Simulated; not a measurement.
# Optical spectrum of SrCaCl2F2 (model structure), level by level

Settings are changed, step by step, from a base run on SrCaCl2F2 (model structure). The cell was made here by substitution or stacking, whether or not such a phase is known. It was built so: 1 of the 2 Sr atoms of the cell replaced by Ca in the P4/nmm structure of SrClF.

Method: DFT, PBE, plane-wave PAW, default files, scalar-relativistic, independent-particle optical response without local fields.

## Step 1: Set-up

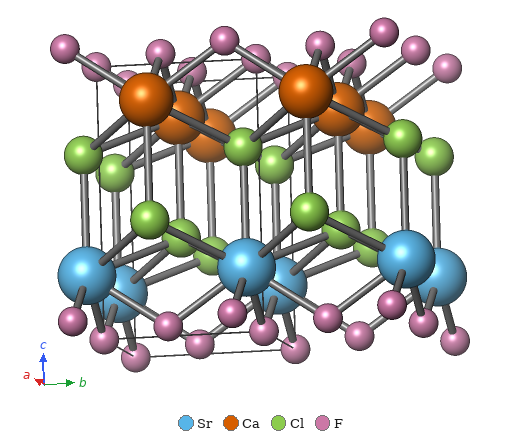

The starting structure, seen from a free direction (strontium blue, calcium orange, chlorine green, fluorine pink). 2×2×1 cells are drawn. Some periodic images of atoms are drawn too.

## Step 2: Relaxation

The structure was built or cut out here, so it is relaxed before any spectrum is computed.

This step: DFT, PBE, plane-wave PAW, default files, scalar-relativistic, relaxation.

The input, input.yaml:

```yaml
crystal:
  lattice:
    - [4.02624903, 0.0, 0.0]
    - [0.0, 4.02624903, 0.0]
    - [0.0, 0.0, 6.78984903]
  atoms:
    - { symbol: Sr, position: [0.5, 0.0, 0.2015] }
    - { symbol: Ca, position: [0.0, 0.5, 0.7985] }
    - { symbol: Cl, position: [0.0, 0.5, 0.3571] }
    - { symbol: Cl, position: [0.5, 0.0, 0.6429] }
    - { symbol: F, position: [0.5, 0.5, 0.0] }
    - { symbol: F, position: [0.0, 0.0, 0.0] }
kpoints:
  mp_grid: { grid: [6, 6, 4] }
scf:
  occupations: { method: fermi_dirac, width: 0.05 }
hamiltonian:
  xc: pbe
  pseudopotentials: { kind: paw }
output:
  forces: true
  stress: true
relax:
  f_tol: 0.02
  max_steps: 50
  cell: {}
```

Launch:

```sh
$ dft run input.yaml --threads 2 --pin off --max-ram 5120MiB --backend cpu --events-out ev --progress --plain --runs-dir out
```

Numbers of over 12 decimals in the logs are rounded to 6 here.

The program printed:

```text
Engine: dft, aarch64-unknown-linux-gnu
Pseudopotentials: kind: paw
Pseudopotential: Sr, paw, valence charge 10, recommended cutoff 420 eV (normal), Sr.paw
Pseudopotential: Ca, paw, valence charge 10, recommended cutoff 420 eV (normal), Ca.paw
Pseudopotential: Cl, paw, valence charge 7, recommended cutoff 420 eV (normal), Cl.paw
[...]
cell:  # Å, volume = 114.3713 Å³
    - [4.044520, 0, 0]
    - [0, 4.044520, 0.0]
    - [0, 0.0, 6.991703]
  atoms:
    - { symbol: Sr, position: [0.5, 0, 0.202811] }
    - { symbol: Ca, position: [0, 0.5, 0.809286] }
    - { symbol: Cl, position: [0, 0.5, 0.359871] }
    - { symbol: Cl, position: [0.5, 0, 0.647142] }
    - { symbol: F, position: [0.5, 0.5, -0.0095545] }
    - { symbol: F, position: [0, 0.0, -0.0095545] }
[key lines of the parts left out:]
SCF converged after 5 iterations
Free energy (F): -9150.417292 eV
Fermi energy:    7.321368 eV
P = ⅓ Tr σ = -0.0055 GPa (-0.055 kbar)
```

Elapsed: 44 s, on 2 threads of Arm Neoverse V1, shared host; peak memory 0.39 GiB; 86 s of CPU time.

The steps of the relaxation:

| step | energy less that of the first step (eV) | largest force component (eV/Å) | pressure (GPa) | volume (Å³) |
| --- | --- | --- | --- | --- |
| 1 | 0.0000 | 0.5696 | 2.16 | 110.07 |
| 2 | -0.0292 | 0.3904 | -0.74 | 115.55 |
| 3 | -0.0737 | 0.0998 | -0.14 | 114.08 |
| 4 | -0.0791 | 0.0557 | -0.03 | 114.05 |
| 5 | -0.0797 | 0.0466 | 0.04 | 113.87 |
| 6 | -0.0797 | 0.0039 | 0.00 | 114.04 |
| 7* | -0.0869 | 0.0038 | 0.12 | 114.04 |
| 8 | -0.0866 | 0.0076 | -0.02 | 114.38 |
| 9 | -0.0867 | 0.0035 | -0.01 | 114.37 |
| 10* | -0.0871 | 0.0035 | -0.01 | 114.37 |

Relaxation steps marked * repeat the geometry before them on a plane-wave basis chosen anew for their cell, so energy and pressure can jump there.

The run keeps the 8 symmetry operations that it works with, so distortions that break them were not tested.

```
conventional cell, symmetrised  before  after  change
                         a (Å)   4.026  4.045  +0.5 %
                         b (Å)   4.026  4.045  +0.5 %
                         c (Å)   6.790  6.992  +3.0 %
              volume (Å³/atom)   18.34  19.06  +3.9 %
```

The atoms that moved most (Å, as changes of fractional coordinates times the final cell):

```
atom     dx     dy      dz  length
 Ca2  0.000  0.000   0.075   0.075
  F5  0.000  0.000  -0.067   0.067
  F6  0.000  0.000  -0.067   0.067
 Cl4  0.000  0.000   0.030   0.030
 Cl3  0.000  0.000   0.019   0.019
 Sr1  0.000  0.000   0.009   0.009
```

The relaxed structure:

```xyz
6
Lattice="4.0445 0.0000 0.0000 0.0000 4.0445 0.0000 0.0000 0.0000 6.9917" Properties=species:S:1:pos:R:3 pbc="T T T"
Sr    2.0223    0.0000    1.4180
Ca    0.0000    2.0223    5.6583
Cl    0.0000    2.0223    2.5161
Cl    2.0223    0.0000    4.5246
F     2.0223    2.0223   -0.0668
F     0.0000    0.0000   -0.0668
```

The relaxation ends with a largest force component of 0.0035 eV/Å and a pressure of -0.01 GPa.

## Step 3: Spectrum

With the density converged, the vertical transitions are summed over the zone.

This step: DFT, PBE, plane-wave PAW, default files, scalar-relativistic, independent-particle optical response without local fields.

The input, input.yaml:

```yaml
crystal:
  lattice:
    - [4.0445204947, 0.0, 0.0]
    - [0.0, 4.0445204947, 0.0]
    - [0.0, 0.0, 6.9917026436]
  atoms:
    - { symbol: Sr, position: [0.5, 0.0, 0.2028105224] }
    - { symbol: Ca, position: [0.0, 0.5, 0.8092856245] }
    - { symbol: Cl, position: [0.0, 0.5, 0.3598707279] }
    - { symbol: Cl, position: [0.5, 0.0, 0.6471421339] }
    - { symbol: F, position: [0.5, 0.5, -0.0095545043] }
    - { symbol: F, position: [0.0, 0.0, -0.0095545043] }
kpoints:
  mp_grid: { grid: [6, 6, 3] }
scf:
  occupations: { method: fixed }
hamiltonian:
  xc: pbe
  pseudopotentials: { kind: paw }
output:
  optics:
    e_range: [0, 30]
    de: 0.05
    sigma: 0.1
    nscf_kmesh: { grid: [6, 6, 4] }
    bands: auto
```

The program printed:

```text
[...]
Crystal: 6 atoms, lattice volume = 114.371 Å³
Basis set: ecut = 420 eV, 2255 PW (Γ)
Bands: 30, of which v1, the nominal top of the filled ones, is band 24 counted from 1 (23 counted from 0)
[...]
k-points: 20 of 108 (time reversal used)
[...]
SCF 1 converged in 10 iterations: F = -9150.417330 eV  dr2 = 7.63e-13
[...]
SCF converged after 10 iterations
Free energy (F): -9150.417330 eV
[...]
Fermi energy:    4.364148 eV
[...]
(head of the table of spectra)
# eps_inf(xx yy zz) = 3.196014 3.196014 3.113637
# eps_inf_bands = all
# eps_inf_summed_bands(xx yy zz) = 3.176672 3.176672 3.094215
# eps_inf_completed(xx yy zz) = 3.196014 3.196014 3.113637
# k_sum = mesh_cells
# eps2_relative_error = 0.0004
# eps_inf_relative_error = 0.0038
# f_sum_n_eff(xx yy zz) = 35.027779 35.027779 35.028638 of n_electrons = 48.000000
# f_sum_n_eff_momentum_only(xx yy zz) = 38.560839 38.560839 38.516684
# n_bands = 113
# n_bands_set_by = photon_energy
# valid_up_to_ev = 42.104736
# evaluated_top_ev = 83.500000
# all_electron_strengths = true
# band_completion = completed
# lanczos_steps = 6
# wanted_up_to_ev = 31.281742
# change_inside_cells = 0.0003 (estimated)
```

Elapsed: 2.7 min, on 2 threads; peak memory 1.4 GiB.

Read-outs, printed or worked out from the files:

| Item | Value |
| --- | --- |
| electronic dielectric constant ε∞, mean over x, y and z (by symmetry where fewer were run) | 3.169 |
| absorption onset, first axis (α over 10⁴ cm⁻¹, or the direct gap if that lies higher) | 5.925 eV |
| main peak of Im epsilon, first axis | 7.155 eV |
| least direct gap on the mesh | 5.748 eV |
| bands summed | 113 |
| spectra valid up to | 42.10 eV |
| program's estimate of the k-sum error in Im epsilon | 0.04 % |
| electrons in the f-sum | 35.03 |

The Im ε has structure finer than the step of the table below, so its rows give means over 1 eV, whole bins alone (the curve runs from 0 to 30 eV). Peaks (eV: height): E ∥ x or y 7.2: 6.10, 8.0: 5.30, 9.4: 4.59, 12.9: 2.96, 22.4: 2.62, 26.4: 2.50; E ∥ z 7.2: 4.94, 8.1: 5.93, 9.9: 3.86, 11.8: 3.34, 12.9: 4.51, 21.9: 2.23, 26.0: 2.37.

Table of Im ε by photon energy; means over each step:

```
photon energy (eV)  E ∥ x or y  E ∥ z
                 5           0      0
                 6       0.250  0.181
                 7        3.91   2.66
                 8        4.52   5.06
                 9        4.27   3.58
                10        3.44   3.15
                11        2.15   2.46
                12        2.23   2.48
                13        2.30   2.79
                14        1.50   1.95
                15        1.34   1.18
                16        1.18  0.945
                17       0.766  0.941
                18       0.580  0.579
                19       0.464  0.426
                20       0.571  0.410
                21        1.14  0.748
                22        1.80   1.69
                23        1.57   1.74
                24       0.962  0.986
                25       0.484  0.603
                26        1.51   1.85
                27        1.74   1.55
                28       0.523  0.515
                29       0.365  0.363
```

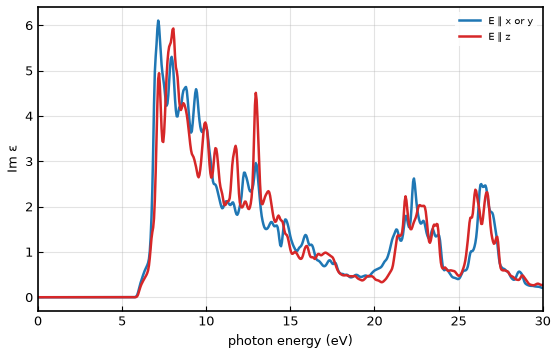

Im ε against photon energy.

## Step 4: Functional RPBE

Another local or semilocal functional on the same cell shows how much of the result is the choice of functional.

This step: DFT, RPBE, plane-wave PAW, default files, scalar-relativistic, independent-particle optical response without local fields.

input.yaml: that of step 3 with these lines changed.

```diff
@@ -17,3 +17,3 @@
 hamiltonian:
-  xc: pbe
+  xc: rpbe
   pseudopotentials: { kind: paw }
```

The program printed:

```text
[...]
Crystal: 6 atoms, lattice volume = 114.371 Å³
Basis set: ecut = 420 eV, 2255 PW (Γ)
Bands: 30, of which v1, the nominal top of the filled ones, is band 24 counted from 1 (23 counted from 0)
[...]
k-points: 20 of 108 (time reversal used)
[...]
SCF 1 converged in 10 iterations: F = -9172.850558 eV  dr2 = 3.47e-12
[...]
SCF converged after 10 iterations
Free energy (F): -9172.850558 eV
[...]
Fermi energy:    4.496916 eV
[...]
(head of the table of spectra)
# eps_inf(xx yy zz) = 3.116946 3.116946 3.038807
# eps_inf_bands = all
# eps_inf_summed_bands(xx yy zz) = 3.097653 3.097653 3.019430
# eps_inf_completed(xx yy zz) = 3.116946 3.116946 3.038807
# k_sum = mesh_cells
# eps2_relative_error = 0.0004
# eps_inf_relative_error = 0.0038
# f_sum_n_eff(xx yy zz) = 35.072960 35.072960 35.073568 of n_electrons = 48.000000
# f_sum_n_eff_momentum_only(xx yy zz) = 38.500998 38.500998 38.457260
# n_bands = 113
# n_bands_set_by = photon_energy
# valid_up_to_ev = 42.299350
# evaluated_top_ev = 83.850000
# all_electron_strengths = true
# band_completion = completed
# lanczos_steps = 6
# wanted_up_to_ev = 31.281742
# change_inside_cells = 0.0003 (estimated)
```

Elapsed: 2.7 min, on 2 threads; peak memory 1.4 GiB.

Numbers from this step:

| Item | Value |
| --- | --- |
| electronic dielectric constant ε∞, mean over x, y and z (by symmetry where fewer were run) | 3.091 |
| absorption onset, first axis (α over 10⁴ cm⁻¹, or the direct gap if that lies higher) | 6.187 eV |
| main peak of Im epsilon, first axis | 7.300 eV |
| least direct gap on the mesh | 5.923 eV |
| spectra valid up to | 42.30 eV |
| electrons in the f-sum | 35.07 |

The Im ε, E ∥ x or y has structure finer than the step of the table below, so its rows give means over 2 eV, whole bins alone (the curve runs from 0 to 30 eV). Peaks (eV: height): base run 7.2: 6.10, 8.0: 5.30, 9.4: 4.59, 12.9: 2.96, 22.4: 2.62, 26.4: 2.50; functional RPBE 7.3: 5.98, 8.1: 4.74, 8.9: 4.73, 9.4: 4.46, 13.1: 3.00, 22.5: 2.61, 26.5: 2.64.

The runs together, line E ∥ x or y. The Im ε, E ∥ x or y by photon energy; means over each step:

```csv
photon energy (eV),base run,functional RPBE
4,0,0
6,0.714,0.334
8,4.73,4.59
10,3.30,3.38
12,2.27,2.22
14,1.65,1.77
16,1.06,1.09
18,0.595,0.599
20,0.626,0.550
22,1.68,1.65
24,0.941,1.05
26,1.43,1.31
28,0.707,0.819
```

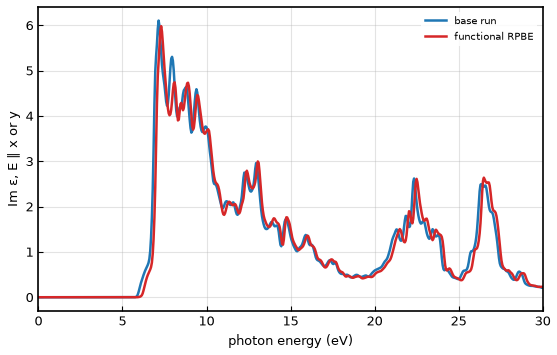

Im ε, E ∥ x or y, plotted against photon energy.

ε∞ goes from 3.17 to 3.09, the least direct gap goes from 5.75 to 5.92 eV, the onset goes from 5.92 to 6.19 eV and the main peak goes from 7.16 to 7.30 eV, at about the same cost.

## Step 5: Strain, x +1.0 %

Deforming the cell changes overlaps and with them gaps and oscillator strengths.

This step: DFT, PBE, plane-wave PAW, default files, scalar-relativistic, independent-particle optical response without local fields.

input.yaml: that of step 4 with these lines changed.

```diff
@@ -2,3 +2,3 @@
   lattice:
-    - [4.0445204947, 0.0, 0.0]
+    - [4.0849656997, 0.0, 0.0]
     - [0.0, 4.0445204947, 0.0]
@@ -17,3 +17,3 @@
 hamiltonian:
-  xc: rpbe
+  xc: pbe
   pseudopotentials: { kind: paw }
```

The program printed:

```text
[...]
Crystal: 6 atoms, lattice volume = 115.515 Å³
Basis set: ecut = 420 eV, 2271 PW (Γ)
Bands: 30, of which v1, the nominal top of the filled ones, is band 24 counted from 1 (23 counted from 0)
[...]
k-points: 32 of 108 (time reversal used)
[...]
SCF 1 converged in 10 iterations: F = -9150.413999 eV  dr2 = 7.64e-12
[...]
SCF converged after 10 iterations
Free energy (F): -9150.413999 eV
[...]
Fermi energy:    4.282767 eV
[...]
(head of the table of spectra)
# eps_inf(xx yy zz) = 3.185396 3.179201 3.102386
# eps_inf_bands = all
# eps_inf_summed_bands(xx yy zz) = 3.165961 3.159830 3.082896
# eps_inf_completed(xx yy zz) = 3.185396 3.179201 3.102386
# k_sum = mesh_cells
# eps2_relative_error = 0.0004
# eps_inf_relative_error = 0.0038
# f_sum_n_eff(xx yy zz) = 34.973521 34.985621 34.977464 of n_electrons = 48.000000
# f_sum_n_eff_momentum_only(xx yy zz) = 38.534073 38.535169 38.488391
# n_bands = 113
# n_bands_set_by = photon_energy
# valid_up_to_ev = 41.836695
# evaluated_top_ev = 83.300000
# all_electron_strengths = true
# band_completion = completed
# lanczos_steps = 6
# wanted_up_to_ev = 31.127477
# change_inside_cells = 0.0004 (estimated)
```

Run time: 4.7 min. Hardware: 2 threads; peak memory 1.8 GiB.

Read-outs, printed or worked out from the files:

| Property | Result |
| --- | --- |
| electronic dielectric constant ε∞, mean over x, y and z (by symmetry where fewer were run) | 3.156 |
| absorption onset, first axis (α over 10⁴ cm⁻¹, or the direct gap if that lies higher) | 5.885 eV |
| main peak of Im epsilon, first axis | 7.100 eV |
| least direct gap on the mesh | 5.735 eV |
| spectra valid up to | 41.84 eV |
| electrons in the f-sum | 34.97 |

The atoms keep their fractional positions in the strained cell; they aren't relaxed.

The Im ε, E ∥ z has structure finer than the step of the table below, so its rows give means over 2 eV, whole bins alone (the curve runs from 0 to 30 eV). Peaks (eV: height): base run 7.2: 4.94, 8.1: 5.93, 9.9: 3.86, 11.8: 3.34, 12.9: 4.51, 21.9: 2.23, 26.0: 2.37; strain, x +1.0 % 7.2: 4.82, 8.0: 5.81, 9.8: 3.81, 11.7: 3.18, 12.9: 4.44, 21.9: 2.18, 26.1: 2.36.

The runs together, line E ∥ z. Im ε, E ∥ z against photon energy; means over each step:

```
photon energy (eV)  base run  strain, x +1.0 %
                 4         0                 0
                 6     0.417             0.485
                 8      4.55              4.51
                10      3.04              2.98
                12      2.51              2.52
                14      1.99              1.91
                16     0.949             0.948
                18     0.641             0.628
                20     0.416             0.413
                22      1.61              1.61
                24      1.00             0.989
                26      1.58              1.56
                28     0.651             0.644
```

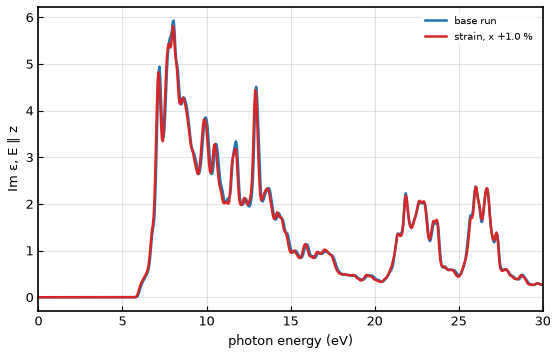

Im ε, E ∥ z against photon energy.

ε∞ goes from 3.17 to 3.16, the least direct gap goes from 5.75 to 5.74 eV, the onset goes from 5.92 to 5.88 eV and the main peak goes from 7.16 to 7.10 eV, at 1.8 times the base run's time.

## Step 6: Scissors of 2 eV

The gap is opened by hand; the transitions move up and the static response falls.

input.yaml: that of step 5 with these lines changed.

```diff
@@ -2,3 +2,3 @@
   lattice:
-    - [4.0849656997, 0.0, 0.0]
+    - [4.0445204947, 0.0, 0.0]
     - [0.0, 4.0445204947, 0.0]
@@ -24,2 +24,3 @@
     sigma: 0.1
+    scissors: 2.0
     nscf_kmesh: { grid: [6, 6, 4] }
```

The program printed:

```text
[...]
Crystal: 6 atoms, lattice volume = 114.371 Å³
Basis set: ecut = 420 eV, 2255 PW (Γ)
Bands: 30, of which v1, the nominal top of the filled ones, is band 24 counted from 1 (23 counted from 0)
[...]
k-points: 20 of 108 (time reversal used)
[...]
SCF 1 converged in 10 iterations: F = -9150.417330 eV  dr2 = 7.63e-13
[...]
SCF converged after 10 iterations
Free energy (F): -9150.417330 eV
[...]
Fermi energy:    4.364148 eV
[...]
(head of the table of spectra)
# eps_inf(xx yy zz) = 2.845877 2.845877 2.784299
# eps_inf_bands = all
# eps_inf_summed_bands(xx yy zz) = 2.826145 2.826145 2.764446
# eps_inf_completed(xx yy zz) = 2.845877 2.845877 2.784299
# k_sum = mesh_cells
# eps2_relative_error = 0.0004
# eps_inf_relative_error = 0.0037
# f_sum_n_eff(xx yy zz) = 34.844213 34.844213 34.829239 of n_electrons = 48.000000
# f_sum_n_eff_momentum_only(xx yy zz) = 38.445782 38.445782 38.389796
# n_bands = 110
# n_bands_set_by = photon_energy
# valid_up_to_ev = 43.755425
# evaluated_top_ev = 84.850000
# all_electron_strengths = true
# band_completion = completed
# lanczos_steps = 7
# wanted_up_to_ev = 33.200000
# change_inside_cells = 0.0002 (estimated)
```

Elapsed: 2.6 min, on 2 threads; peak memory 1.4 GiB; 5.2 min of CPU time.

This step gave:

| Item | Value |
| --- | --- |
| electronic dielectric constant ε∞, mean over x, y and z (by symmetry where fewer were run) | 2.825 |
| absorption onset, first axis (α over 10⁴ cm⁻¹, or the direct gap if that lies higher) | 7.906 eV |
| main peak of Im epsilon, first axis | 9.155 eV |
| least direct gap on the mesh | 7.748 eV |
| bands summed | 110 |
| spectra valid up to | 43.76 eV |
| electrons in the f-sum | 34.84 |

The Im ε, E ∥ x or y has structure finer than the step of the table below, so its rows give means over 2 eV, whole bins alone (the curve runs from 0 to 30 eV). Peaks (eV: height): base run 7.2: 6.10, 8.0: 5.30, 9.4: 4.59, 12.9: 2.96, 22.4: 2.62, 26.4: 2.50; scissors of 2 eV 9.2: 6.10, 9.9: 5.30, 11.4: 4.59, 14.9: 2.96, 24.4: 2.62, 28.4: 2.50.

The runs together, line E ∥ x or y. The Im ε, E ∥ x or y by photon energy; means over each step:

```csv
photon energy (eV),base run,scissors of 2 eV
4,0,0
6,0.714,0
8,4.73,0.714
10,3.30,4.73
12,2.27,3.30
14,1.65,2.27
16,1.06,1.65
18,0.595,1.06
20,0.626,0.595
22,1.68,0.626
24,0.941,1.68
26,1.43,0.941
28,0.707,1.43
```

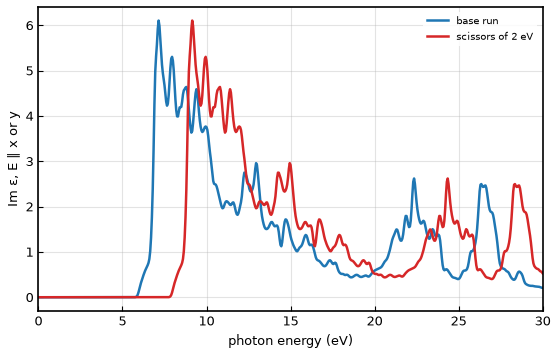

Im ε, E ∥ x or y against photon energy.

ε∞ goes from 3.17 to 2.83, the least direct gap goes from 5.75 to 7.75 eV, the onset goes from 5.92 to 7.91 eV and the main peak goes from 7.16 to 9.16 eV, at about the same cost.

(Continued in part 2 of 2.)

[Logs are printed without paths, hosts, clocks, repeated set-up lines and the standing remarks that a program may print on its own settings, such as how far it seeks lower states.]

[Hosts, paths, dates, database ids (printed as entryN), source tags and the programs' standing remarks are cut or masked in the printed files.]
